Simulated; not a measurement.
**AlPH₃F: geometry relaxation**

System: AlPH₃F.
Method: RKS PBE-D4/def2-SVP.

The geometry: force-field start. Figures and captions count atoms from 1; the log counts them from 0 in places.

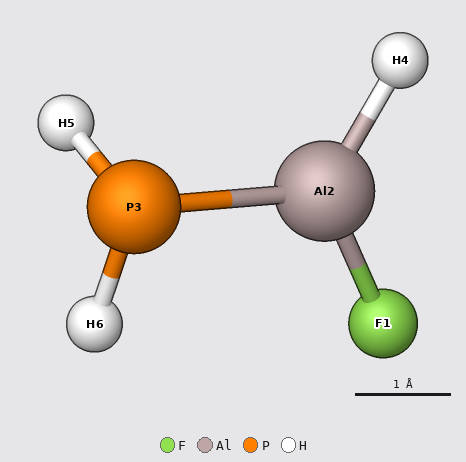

The structure as given in the input (ball-and-stick view, seen at a tilt; atoms are numbered from 1 in the order of the input). Sticks mark near contacts. Bond lengths as drawn: Al–F 1.78 Å, Al–H 1.59 Å, Al–P 2.31 Å and H–P 1.44 to 1.45 Å.

## Input file
```yaml
crystal:
  periodic: [false, false, false]
  atoms:
    - {symbol: F, position_ang: [-1.788900, -1.072600, 0.927200]}
    - {symbol: Al, position_ang: [-0.484400, -0.826700, -0.252200]}
    - {symbol: P, position_ang: [1.259400, 0.603200, 0.247000]}
    - {symbol: H, position_ang: [-0.426200, -1.594100, -1.647800]}
    - {symbol: H, position_ang: [0.877200, 1.608100, -0.710200]}
    - {symbol: H, position_ang: [0.604900, 1.218100, 1.389900]}
basis:
  gaussian: {orbitals: def2-SVP}
hamiltonian: {xc: pbe, dispersion: d4}
relax: {f_tol: 0.03, max_steps: 200}
```

Run on 2 threads of Intel Xeon @ 2.60GHz, 23 GiB of memory available, shared host.

Command:
```bash
dft run in.yaml --threads 2 --pin off --events-out ev --progress --plain --max-ram 4352MiB
```

## The program's output
```
Functional definition: PBE
  name "PBE"
  cite "Perdew, Burke & Ernzerhof, Phys. Rev. Lett. 77, 3865 (1996) doi:10.1103/PhysRevLett.77.3865"
  parent pbe
  parameter kappa = 0.804
  parameter beta = 0.06672455060314922
  exchange = pbe_x(kappa = kappa, mu = beta*pi^2/3)
  correlation = pbe_c(beta = beta)
722 factors; their error is unknown
mean field evaluation 1: about -18632.2552 eV, gradient 3.9e1 eV
mean field evaluation 2: about -18608.3472 eV, gradient 1.2e2 eV
mean field evaluation 4: about -18635.0989 eV, gradient 6.4e0 eV
mean field evaluation 8: about -18635.1971 eV, gradient 1.0e-1 eV
mean field -18635.19714920 eV, -684.8308638428 hartree, gradient 2.7e-5 eV, S^2 0.000000; 0 other end points of the search recorded, 0 dependent functions left out
the calculation of the forces begins
reference -18635.19718401 eV, -684.8308651220 hartree; 20, 20 occupied and 45, 45 virtual orbitals, 722 factors
relax step   1: F+E_penalty+E_count = -18635.29429711 eV  Δ(F+E_penalty+E_count) = +0.000e0 eV  max|allowed force component| = 1.525e0 eV/Å  Δτ_max = 0.0000 Å  (24 SCF iters, accepted)
these checks for a lower state are left out or cut short: starts, cluster_reference, orbital_swaps, neighbouring_geometries, increment
722 factors; their error is unknown
mean field evaluation 16: about -18635.2704 eV, gradient 5.2e0 eV
mean field -18635.29880817 eV, -684.8345997409 hartree, gradient 1.9e-5 eV, S^2 0.000000; 0 other end points of the search recorded, 0 dependent functions left out
the calculation of the forces begins
reference -18635.29884356 eV, -684.8346010417 hartree; 20, 20 occupied and 45, 45 virtual orbitals, 722 factors
relax step   2: F+E_penalty+E_count = -18635.39586834 eV  Δ(F+E_penalty+E_count) = -1.016e-1 eV  max|allowed force component| = 9.589e-1 eV/Å  Δτ_max = 0.1039 Å  (26 SCF iters, accepted)
these checks for a lower state are left out or cut short: starts, cluster_reference, orbital_swaps, neighbouring_geometries, increment
722 factors; their error is unknown
mean field -18635.32356353 eV, -684.8355094836 hartree, gradient 1.1e-5 eV, S^2 0.000000; 0 other end points of the search recorded, 0 dependent functions left out
the calculation of the forces begins
reference -18635.32359897 eV, -684.8355107862 hartree; 20, 20 occupied and 45, 45 virtual orbitals, 722 factors
relax step   3: F+E_penalty+E_count = -18635.42075557 eV  Δ(F+E_penalty+E_count) = -2.489e-2 eV  max|allowed force component| = 6.874e-1 eV/Å  Δτ_max = 0.0236 Å  (27 SCF iters, accepted)
these checks for a lower state are left out or cut short: starts, cluster_reference, orbital_swaps, neighbouring_geometries, increment
722 factors; their error is unknown
mean field evaluation 32: about -18635.3575 eV, gradient 1.8e-1 eV
mean field -18635.35772612 eV, -684.8367649359 hartree, gradient 1.8e-5 eV, S^2 0.000000; 0 other end points of the search recorded, 0 dependent functions left out
the calculation of the forces begins
reference -18635.35776176 eV, -684.8367662455 hartree; 20, 20 occupied and 45, 45 virtual orbitals, 722 factors
relax step   4: F+E_penalty+E_count = -18635.45537623 eV  Δ(F+E_penalty+E_count) = -3.462e-2 eV  max|allowed force component| = 2.116e-1 eV/Å  Δτ_max = 0.2000 Å  (27 SCF iters, accepted)
these checks for a lower state are left out or cut short: starts, cluster_reference, orbital_swaps, neighbouring_geometries, increment
722 factors; their error is unknown
mean field -18635.36297811 eV, -684.8369579428 hartree, gradient 1.2e-5 eV, S^2 0.000000; 0 other end points of the search recorded, 0 dependent functions left out
the calculation of the forces begins
reference -18635.36301382 eV, -684.8369592551 hartree; 20, 20 occupied and 45, 45 virtual orbitals, 722 factors
relax step   5: F+E_penalty+E_count = -18635.46078850 eV  Δ(F+E_penalty+E_count) = -5.412e-3 eV  max|allowed force component| = 6.845e-2 eV/Å  Δτ_max = 0.0714 Å  (26 SCF iters, accepted)
these checks for a lower state are left out or cut short: starts, cluster_reference, orbital_swaps, neighbouring_geometries, increment
722 factors; their error is unknown
mean field -18635.36457222 eV, -684.8370165254 hartree, gradient 1.1e-5 eV, S^2 0.000000; 0 other end points of the search recorded, 0 dependent functions left out
the calculation of the forces begins
reference -18635.36460800 eV, -684.8370178402 hartree; 20, 20 occupied and 45, 45 virtual orbitals, 722 factors
relax step   6: F+E_penalty+E_count = -18635.46247050 eV  Δ(F+E_penalty+E_count) = -1.682e-3 eV  max|allowed force component| = 7.577e-2 eV/Å  Δτ_max = 0.0641 Å  (26 SCF iters, accepted)
these checks for a lower state are left out or cut short: starts, cluster_reference, orbital_swaps, neighbouring_geometries, increment
722 factors; their error is unknown
mean field -18635.36485057 eV, -684.8370267544 hartree, gradient 9.6e-6 eV, S^2 0.000000; 0 other end points of the search recorded, 0 dependent functions left out
the calculation of the forces begins
reference -18635.36488636 eV, -684.8370280698 hartree; 20, 20 occupied and 45, 45 virtual orbitals, 722 factors
relax step   7: F+E_penalty+E_count = -18635.46278586 eV  Δ(F+E_penalty+E_count) = -3.154e-4 eV  max|allowed force component| = 3.104e-2 eV/Å  Δτ_max = 0.0081 Å  (28 SCF iters, accepted)
these checks for a lower state are left out or cut short: starts, cluster_reference, orbital_swaps, neighbouring_geometries, increment
722 factors; their error is unknown
mean field -18635.36489438 eV, -684.8370283644 hartree, gradient 1.0e-5 eV, S^2 0.000000; 0 other end points of the search recorded, 0 dependent functions left out
the calculation of the forces begins
reference -18635.36493018 eV, -684.8370296802 hartree; 20, 20 occupied and 45, 45 virtual orbitals, 722 factors
relax step   8: F+E_penalty+E_count = -18635.46281042 eV  Δ(F+E_penalty+E_count) = -2.456e-5 eV  max|allowed force component| = 1.800e-2 eV/Å  Δτ_max = 0.0037 Å  (21 SCF iters, accepted)
722 factors; their error is unknown
mean field evaluation 64: about -18635.3954 eV, gradient 3.9e-2 eV
```

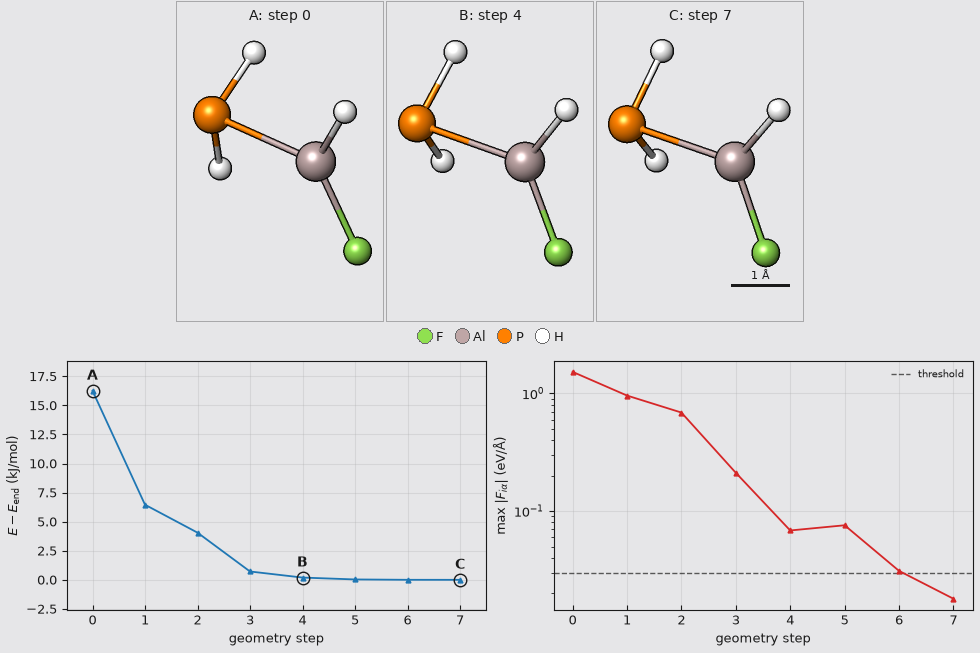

Frames of the relaxation (ball-and-stick view, seen at a tilt) above the curves, on which the letters mark them (the first geometry is step 0 here and step 1 in the log).

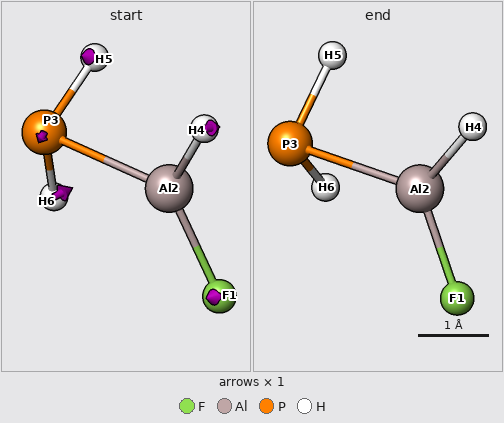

Before (left) and after (right) the relaxation, at one scale (ball-and-stick view, seen at a tilt). The pink arrows give the displacements, at true length. H6 moves most after the best rigid fit: 0.35 Å. Largest moves by element: H 0.35 Å, F 0.31 Å, P 0.20 Å, Al 0.04 Å. Distances before and after: F1–Al2 1.776 → 1.683 Å, Al2–P3 2.310 → 2.335 Å, P3–H6 1.454 → 1.441 Å. Among the angles that change: P3–Al2–H4 117.4° → 125.7°, F1–Al2–H4 122.8° → 116.6°, Al2–P3–H5 95.0° → 90.9°. After 7 geometry steps the energy has fallen by 16.3 kJ/mol. Largest force component: 1.5 eV/Å at the start, 0.018 eV/Å at the end. (Atoms are counted from 1 in the order of the input.)

```
mean field -18635.36489438 eV, -684.8370283644 hartree, gradient 1.0e-5 eV, S^2 0.000000; 1 other end points of the search recorded, 0 dependent functions left out
the calculation of the forces begins
reference -18635.36493018 eV, -684.8370296802 hartree; 20, 20 occupied and 45, 45 virtual orbitals, 722 factors
Total energy: -18635.46284622 eV, -684.8406280283 hartree
Atom 0 at    -1.570190    -1.296628     0.946855 Å, force     0.003644     0.002572    -0.002161 eV/Å
Atom 1 at    -0.476782    -0.792516    -0.229675 Å, force     0.007316     0.003510     0.000094 eV/Å
Atom 2 at     1.271721     0.599736     0.444545 Å, force    -0.008327    -0.018001    -0.004072 eV/Å
Atom 3 at    -0.676963    -1.392725    -1.693313 Å, force     0.002210     0.004180     0.007535 eV/Å
Atom 4 at     1.117459     1.404602    -0.743080 Å, force    -0.000884     0.004163    -0.003274 eV/Å
Atom 5 at     0.376755     1.413531     1.228568 Å, force    -0.003960     0.003576     0.001879 eV/Å
Dipole moment:     0.063204     0.190249    -0.198341 e Å
```

## Trajectory as extended XYZ (Å, eV, eV/Å), 8 frames, from step=1 to step=8
```
6
Properties=species:S:1:pos:R:3:forces:R:3 step=1 energy=-18635.29430
F    -1.7889   -1.0726    0.9272    1.5245   0.1597  -1.4338
Al   -0.4844   -0.8267   -0.2522   -1.4668  -0.1103   1.1345
P     1.2594    0.6032    0.2470    0.2328   0.1430   0.5080
H    -0.4262   -1.5941   -1.6478   -0.2331  -0.1362   0.0835
H     0.8772    1.6081   -0.7102   -0.1406  -0.0270  -0.0082
H     0.6049    1.2181    1.3899    0.0832  -0.0292  -0.2840
6
Properties=species:S:1:pos:R:3:forces:R:3 step=2 energy=-18635.39587
F    -1.7250   -1.1197    0.8633    0.8803   0.3225  -0.8585
Al   -0.4820   -0.7618   -0.2950   -0.8278  -0.5363   0.9589
P     1.2986    0.6142    0.3150   -0.0322   0.0761   0.0528
H    -0.5186   -1.6390   -1.6323   -0.0410   0.1514   0.0069
H     0.8614    1.5536   -0.6895    0.0521   0.0739  -0.0206
H     0.6075    1.2888    1.3924   -0.0314  -0.0878  -0.1395
6
Properties=species:S:1:pos:R:3:forces:R:3 step=3 energy=-18635.42076
F    -1.7108   -1.1157    0.8574    0.6560   0.2414  -0.6093
Al   -0.4720   -0.7713   -0.2861   -0.6329  -0.4130   0.6874
P     1.3049    0.6146    0.3213   -0.0475   0.0891   0.0133
H    -0.5373   -1.6325   -1.6326   -0.0086   0.1371   0.0113
H     0.8700    1.5543   -0.6866    0.0597   0.0249  -0.0159
H     0.5872    1.2867    1.3804   -0.0267  -0.0796  -0.0868
6
Properties=species:S:1:pos:R:3:forces:R:3 step=4 energy=-18635.45538
F    -1.6538   -1.2441    0.9066   -0.0705  -0.0179   0.0985
Al   -0.4896   -0.7964   -0.2157    0.2116   0.0637  -0.1654
P     1.2904    0.5975    0.3915   -0.1180   0.0214   0.0082
H    -0.5814   -1.4417   -1.6732   -0.0582  -0.0072   0.0390
H     0.9953    1.4390   -0.7479    0.0265  -0.0364   0.0344
H     0.4812    1.3818    1.2927    0.0087  -0.0237  -0.0148
6
Properties=species:S:1:pos:R:3:forces:R:3 step=5 energy=-18635.46079
F    -1.6078   -1.2816    0.9263    0.0230   0.0112  -0.0120
Al   -0.4792   -0.7943   -0.2246    0.0084   0.0268   0.0684
P     1.2764    0.5990    0.4284    0.0004  -0.0299  -0.0180
H    -0.6333   -1.4032   -1.6856   -0.0175  -0.0244  -0.0389
H     1.0555    1.4008   -0.7512    0.0210   0.0237   0.0008
H     0.4304    1.4153    1.2606   -0.0353  -0.0074  -0.0004
6
Properties=species:S:1:pos:R:3:forces:R:3 step=6 energy=-18635.46247
F    -1.5736   -1.3043    0.9468    0.0447   0.0305  -0.0432
Al   -0.4800   -0.7894   -0.2281   -0.0239  -0.0207   0.0758
P     1.2702    0.5988    0.4437   -0.0175   0.0216  -0.0165
H    -0.6722   -1.3868   -1.6896   -0.0121  -0.0135  -0.0405
H     1.1195    1.4017   -0.7488   -0.0043  -0.0166   0.0441
H     0.3781    1.4159    1.2299    0.0131  -0.0013  -0.0197
6
Properties=species:S:1:pos:R:3:forces:R:3 step=7 energy=-18635.46279
F    -1.5718   -1.2964    0.9457    0.0085   0.0069  -0.0075
Al   -0.4775   -0.7916   -0.2301   -0.0033  -0.0001   0.0310
P     1.2712    0.5980    0.4429   -0.0100   0.0161  -0.0018
H    -0.6741   -1.3929   -1.6910   -0.0040  -0.0073  -0.0238
H     1.1152    1.4054   -0.7438    0.0022  -0.0067   0.0085
H     0.3790    1.4135    1.2301    0.0067  -0.0089  -0.0064
6
Properties=species:S:1:pos:R:3:forces:R:3 step=8 energy=-18635.46281
F    -1.5702   -1.2966    0.9469    0.0036   0.0026  -0.0022
Al   -0.4768   -0.7925   -0.2297    0.0073   0.0035   0.0001
P     1.2717    0.5997    0.4445   -0.0083  -0.0180  -0.0041
H    -0.6770   -1.3927   -1.6933    0.0022   0.0042   0.0075
H     1.1175    1.4046   -0.7431   -0.0009   0.0042  -0.0033
H     0.3768    1.4135    1.2286   -0.0040   0.0036   0.0019
```

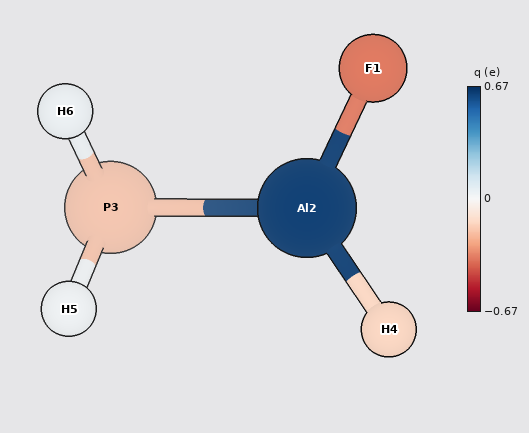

Mulliken charges, as the colour of each atom (ball-and-stick view, seen at a tilt; atoms are numbered from 1 in the order of the input). By element: F −0.35, Al +0.63, P −0.20 and H −0.14 to +0.03 e.

## Key numbers

```json
{"quantity": "outcome", "value": "converged"}
{"quantity": "total energy", "value": "−18635.4628 eV"}
{"quantity": "mean-field energy", "value": "−18635.3649 eV"}
{"quantity": "dispersion energy", "value": "−0.0979 eV"}
{"quantity": "SCF solution under orbital rotations", "value": "stable"}
{"quantity": "largest force (length of the vector) at the end", "value": "0.020 eV/Å"}
{"quantity": "dipole moment", "value": "1.35 D"}
{"quantity": "wall time", "value": "6.5 s (CPU time 12 s)"}
{"quantity": "peak memory", "value": "0.15 GiB"}
```
